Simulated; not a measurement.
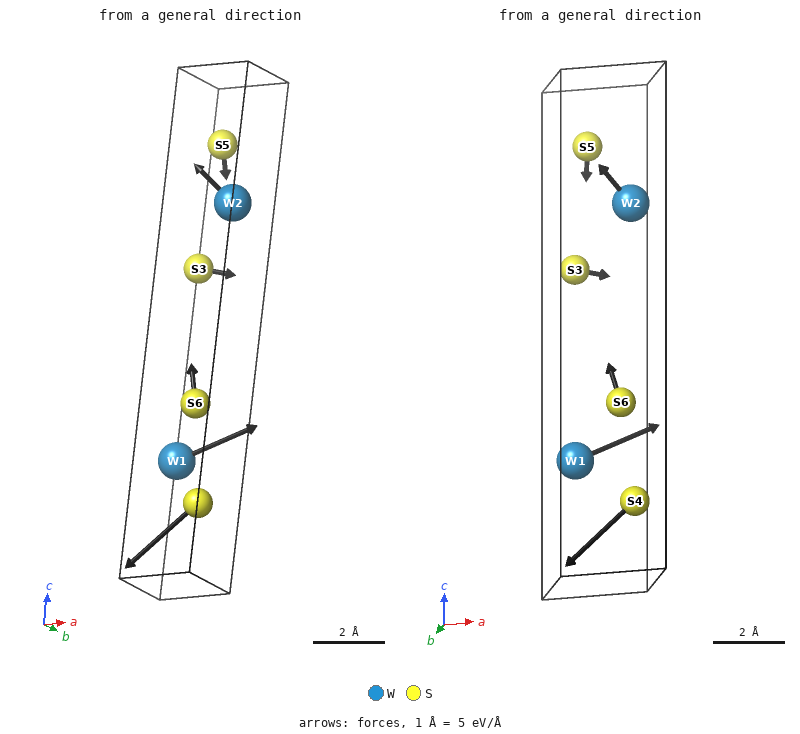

A spheres-only rendering, viewed from two general directions. The simulation cell is drawn as a box. The arrows are the computed forces on the atoms.

System: WS2. Run with an electronic-structure code, DFT PBE, scalar-relativistic, plane waves, PAW and these settings: 420 eV cutoff, k-grid 12×12×2, Gaussian smearing of 0.05 eV, no spin polarisation.

Question: Would an optimiser stop at this geometry?

Answer: No. The atoms still feel forces of up to about 12 eV/Å, far above a usual threshold of 0.01 to 0.03 eV/Å.

Question: List the mean force on each species.

Answer: Mean magnitudes: about W 8.1 eV/Å, S 5.8 eV/Å.

The structure comes from a structure as deposited in the Crystallography Open Database. The cell was then strained or its atoms displaced on purpose. A calculation with the program used it as input.

Cost: the PBE single point behind this (6 atoms in its input) took 1.8 min (wall time) on one thread of Intel Xeon at 2.5 GHz (Skylake/Cascade Lake), with a peak memory of 0.69 GiB. The host was shared with other jobs. The program was a development build.
